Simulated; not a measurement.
# Charge state 0 of V_C in SiC (F-43m), part 2 of 2

One charge state (0) of a vacancy in SiC (F-43m), run in a cell of 64 host atoms with 1 C taken out.

Plane-wave PAW DFT, r2SCAN; relaxation and single points of a defect supercell.

So far: Starting point; Relaxing the atoms, r2SCAN.

## 3. Levels and charges at this geometry

Level of this step: plane-wave PAW DFT, r2SCAN; single point of a neutral defect supercell on the structure relaxed with r2SCAN; PAW set soft_1.

Defect states can disperse in a cell of this size, so the energy is taken again at a 2×2×2 shifted mesh, on the relaxed structure. This run also reports how far each state near the gap is spread.

The sampling is now a 2×2×2 shifted mesh.

Contents of q0.point/input.yaml:

```yaml
crystal:
  checkpoint: "../q0.relax.run"
  host: checkpoint
basis:
  ecutwfc: 500
  xc_grid: 2
hamiltonian:
  xc: r2scan
  pseudopotentials: { kind: paw, paw: { folder: soft_1 } }
kpoints:
  mp_grid: { grid: [2, 2, 2], shift: [0.5, 0.5, 0.5] }
scf:
  occupations: { method: fermi_dirac, width: 0.01 }
  max_iter: 80
output:
  forces: true
  eigenvalues: true
  charged_corrections:
    epsilon: 7.06
    static_epsilon: 10.43
    defect_position: [0.375, 0.375, 0.375]
  eigenstates: { localisation: true }
  populations: true
  band_densities: [{ bands: [v1, v1] }, { bands: [c1, c1] }]
  write_density: true
  write_potential: true
  volumetric_format: npy
checkpoint:
  read: "../q0.relax.run"
  write: "../q0.point.run"
  compress: false
  write_wavefunctions: false
  write_every: 100000
```

Started as:

```
$ dft run input.yaml --threads 4 --pin off --max-ram 7536MiB --backend cpu --events-out ev --progress --plain --runs-dir out
```

Numbers of over 12 decimals in the logs are rounded to 6 here.

The program printed:

```text
[...]
crystal.checkpoint: the structure is that of <dir>, a `relax` run, at its step 8: its result, under r2scan at a charge of 0 e; 63 atoms read, 0 with a starting moment; crystal.structure_sha256 for this input is
[...]
Crystal: 63 atoms, lattice volume = 661.501 Å³
Basis set: ecut = 500 eV, 16831 PW (Γ), exchange–correlation on 128×128×128 points (8 copies of the dense FFT grid, shifted against one another)
Bands: 189, of which v1, the nominal top of the filled ones, is band 126 counted from 1 (125 counted from 0)
Symmetry: 1 space group operations
[...]
k-points: 4 of 8 (time reversal used)
[...]
SCF iter   6: F=-28265.886286 eV  HF=-28265.886286 eV  |F-HF|=3.08e-8  |Δ(HF+E_count)|=   6.30e-7  Δρ=3.41e-6  dr2=9.21e-8  dr2_τ=8.43e-9  ethr=3.97e-11  ⟨swp⟩=19.5  Hψ=6839  notcnv=0
SCF 1 converged in 6 iterations: F = -28265.886286 eV  dr2 = 9.21e-8
[...]
SCF converged after 6 iterations
Free energy (F): -28265.886286 eV
[...]
Internal energy: -28265.886286 eV  (E = F + TS)
E sigma→0 (E₀):  -28265.886286 eV
Fermi energy:    11.054620 eV
[...]
--- Forces (eV/Å), atoms counted from 1 ---
  atom   1  Si    -0.02981326    -0.02845601     0.03858356
  atom   2  Si    -0.08084962    -0.03164233     0.02709657
  [... 3 atoms left out ...]
  atom   6  C      0.06181507     0.06573876     0.10769994
  [... 4 atoms left out ...]
  atom  11  Si     0.29450605     0.16120386     0.02305894
  [... 1 atom left out ...]
  atom  13  C     -0.01034281     0.04707671     0.02372079
  [... 4 atoms left out ...]
  atom  18  Si    -0.09388237    -0.09970948    -0.17492335
  [... 1 atom left out ...]
  atom  20  C     -0.04954614    -0.04178183    -0.15584407
  [... 1 atom left out ...]
  atom  22  C     -0.04131799    -0.05161298    -0.15167632
  [... 10 atoms left out ...]
  atom  33  Si     0.15286640     0.28716353     0.02906247
  [... 3 atoms left out ...]
  atom  37  C      0.04732024    -0.00966655     0.02384729
  [... 7 atoms left out ...]
  atom  45  C     -0.02646710    -0.02862548    -0.05455659
  [... 10 atoms left out ...]
  atom  56  Si    -0.02465001    -0.02464140     0.10765159
  [... 7 atoms left out ...]
  max |Σ_I F_I| component: 3.15e-3 eV/Å
--- Band table (eV) ---
[...]
[... further k-points left out ...]
--- Löwdin populations: 63 sites ---
  site symbol       q [e]
     0     Si      2.9476
     1     Si      2.9487
  [... 3 atoms left out ...]
     5      C      4.9268
  [... 4 atoms left out ...]
    10     Si      3.2628
  [... 1 atom left out ...]
    12      C      4.9268
  [... 4 atoms left out ...]
    17     Si      3.2632
  [... 1 atom left out ...]
    19      C      4.9579
  [... 1 atom left out ...]
    21      C      4.9578
  [... 10 atoms left out ...]
    32     Si      3.2629
  [... 3 atoms left out ...]
    36      C      4.9268
  [... 7 atoms left out ...]
    44      C      4.9275
  [... 10 atoms left out ...]
    55     Si      3.2694
  [... 7 atoms left out ...]
  spilling = 0.010228 (of n_electrons = 252.000000)
--- Band densities, each state counted as filled ---
  window                                       electrons  max residual (eV)  cut levels
  bands: [v1, v1]                               2.000000             1.3e-9           0
  bands: [c1, c1]                               2.000000             2.6e-4           0
```

It took 53 s on 4 threads of Arm Neoverse V1, shared host; peak memory 3.1 GiB; 3.5 min of CPU time.

Reading the cycles: dr2 is the Hartree energy of the density residual (eV), the measure of convergence; HF is the Harris–Foulkes estimate of the energy, which meets the free energy F at convergence.

Under r2SCAN at a 2×2×2 shifted mesh the largest force component on this structure is 0.29 eV/Å, so it isn't at rest in these settings.

States next to the filling edge at the first k-point, on the run's own zero (eigenstates.tsv). The participation number counts the atoms that a state is spread over, of 63; bands count from 0.

| spin | band | energy (eV) | occupation | participation | largest share on | share |
| --- | --- | --- | --- | --- | --- | --- |
| both | 120 | 8.463 | 2.00 | 31.7 | C63 | 0.09 |
| both | 121 | 8.497 | 2.00 | 34.4 | C63 | 0.09 |
| both | 122 | 8.651 | 2.00 | 43.1 | C13 | 0.04 |
| both | 123 | 8.906 | 2.00 | 41.4 | C45 | 0.05 |
| both | 124 | 8.952 | 2.00 | 41.2 | C47 | 0.05 |
| both | 125 | 10.470 | 2.00 | 13.3 | Si56 | 0.17 |
| both | 126 | 11.657 | 0.00 | 26.7 | Si18 | 0.11 |
| both | 127 | 11.880 | 0.00 | 40.3 | Si33 | 0.07 |
| both | 128 | 11.927 | 0.00 | 40.3 | Si18 | 0.09 |
| both | 129 | 12.183 | 0.00 | 17.8 | Si11 | 0.15 |
| both | 130 | 12.243 | 0.00 | 46.8 | Si18 | 0.07 |

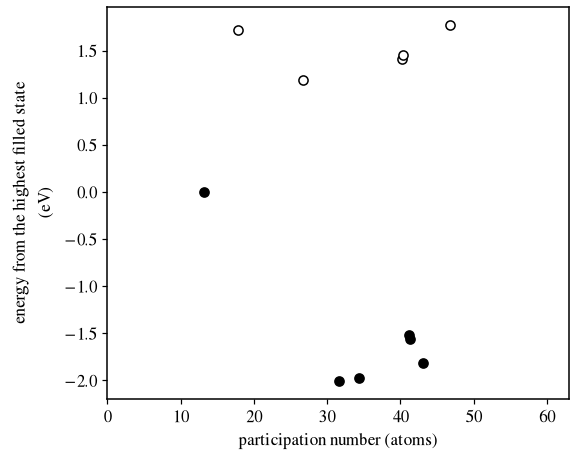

States next to the filling edge at the first k-point: energy against spread. Filled marks are occupied, open marks empty.

Under r2SCAN at the first k-point of a 2×2×2 shifted mesh, the highest filled state is spread over 13 of 63 atoms, and the lowest empty one, 1.19 eV above it, is spread over 27 of 63 atoms.

Valence electrons by atom (Löwdin), nearest atoms first, with the excess over far atoms of the same element, which can also hold differences between inequivalent host sites (the log counts sites from 0):

| atom | distance from the centre (Å) | electrons | excess |
| --- | --- | --- | --- |
| Si18 | 1.80 | 3.263 | 0.315 |
| Si56 | 1.87 | 3.269 | 0.321 |
| Si33 | 1.87 | 3.263 | 0.314 |
| Si11 | 1.87 | 3.263 | 0.314 |
| C45 | 2.97 | 4.927 | -0.042 |
| C6 | 2.97 | 4.927 | -0.043 |
| C13 | 2.98 | 4.927 | -0.043 |
| C37 | 2.98 | 4.927 | -0.043 |

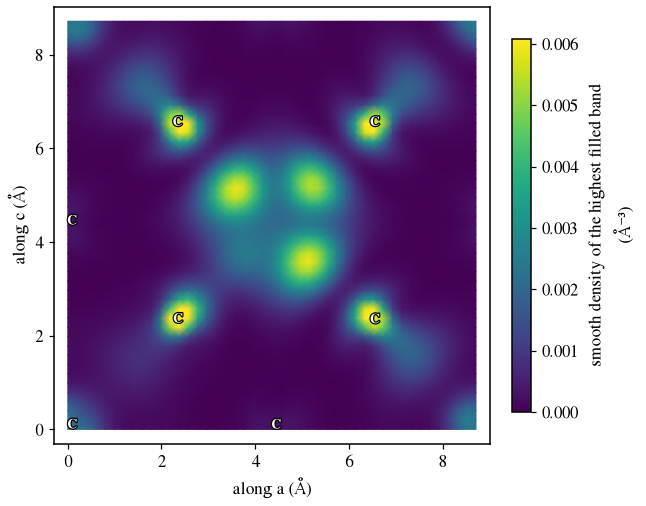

Smooth density of the highest filled band in the ac plane at fractional y = 0.375, through the centre, with atoms of C within 0.45 Å of it.

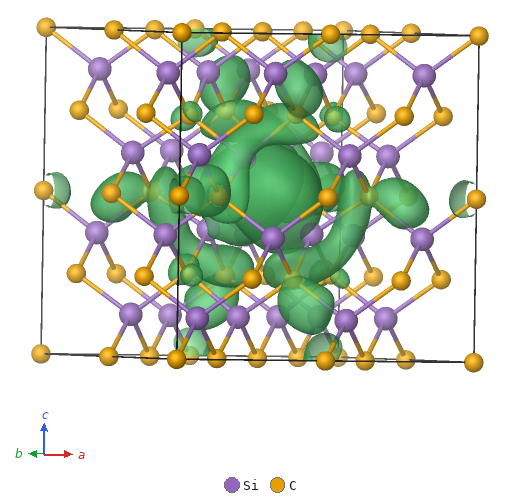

Surface of smooth density of the highest filled band = 0.0085 Å⁻³, which holds about 70 % of the integral of its size. Bonds to atoms that aren't drawn are left out.

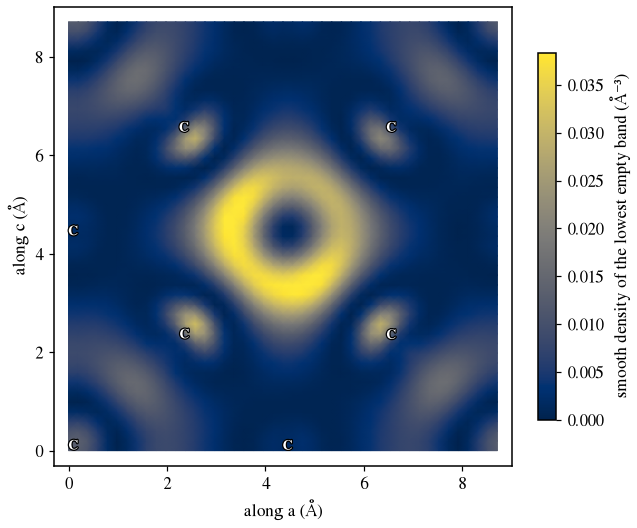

Smooth density of the lowest empty band in the ac plane at fractional y = 0.375, through the centre, with atoms of C within 0.45 Å of it.

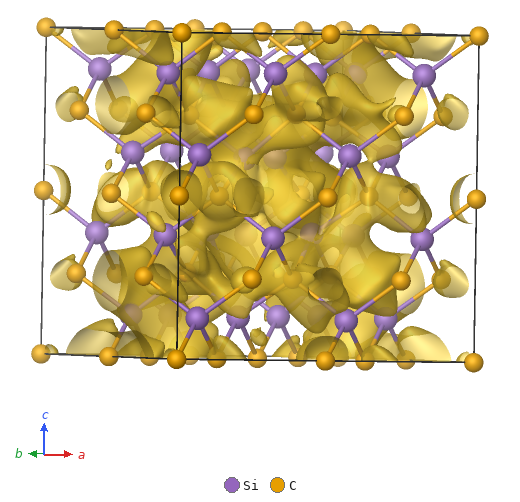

Surface of smooth density of the lowest empty band = 0.003 Å⁻³, which holds about 70 % of the integral of its size. Bonds to atoms that aren't drawn are left out.

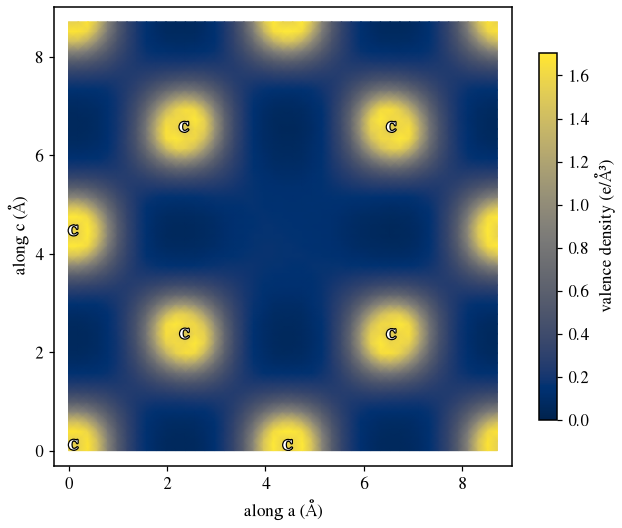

Valence density in the ac plane at fractional y = 0.375, through the centre, with atoms of C within 0.45 Å of it. It is the smooth field of the valence electrons, not physical close to the nuclei.

## 4. Summary of results

```json
{
  "charge": "0",
  "total moment": "none, the run has no spin polarisation",
  "energy gained in the first finished relaxation of this state as set up": "2.63 eV, from the randomly displaced start",
  "largest displacement from the ideal sites": "0.22 Å",
  "atoms nearest to the centre": "Si 1.80, Si 1.87, Si 1.87, Si 1.87, C 2.97, C 2.97, C 2.98, C 2.98 Å",
  "highest filled state at the first k-point": "spread over 13 of 63 atoms",
  "lowest empty state at the first k-point": "1.19 eV above it, spread over 27 of 63 atoms"
}
```

**Reading.** At charge 0 the cell relaxes by 2.63 eV from its start (a figure that depends in part on that start) in its first finished relaxation; after the last one (r2SCAN) atoms stand up to 0.22 Å from the ideal sites; at the first k-point the highest filled state is spread over 13 of 63 atoms and the lowest empty one lies 1.19 eV above it. place-levels (r2SCAN) holds charge 0 at 0 μB, and puts (+1/0) at 1.51 eV and (0/−1) at 2.04 eV (with band filling) above the valence top, with a gap of 1.69 eV. The energy fell by 2.631 eV from the randomly displaced start; against the sites as typed, Si18 ends farthest off, by 0.22 Å, once the mean shift is taken out. Keep in mind: the images are only 8.7 Å apart; r2SCAN makes the gap too small and tends to spread out bound carriers; force components of up to 0.29 eV/Å remain in a run at the final settings.

[Logs are printed without paths, hosts, clocks, repeated set-up lines and the standing remarks that a program may print on its own settings, such as how far it seeks lower states.]

[Hosts, paths, dates, database ids (printed as entryN), source tags and the programs' standing remarks are cut or masked in the printed files.]

[A defect's name tells the site on which it was built; relaxed atoms can leave that site.]

[For some hosts the program warned that the k-mesh of the response run may be too coarse for force constants and the static dielectric constant; such warnings are not shown here.]
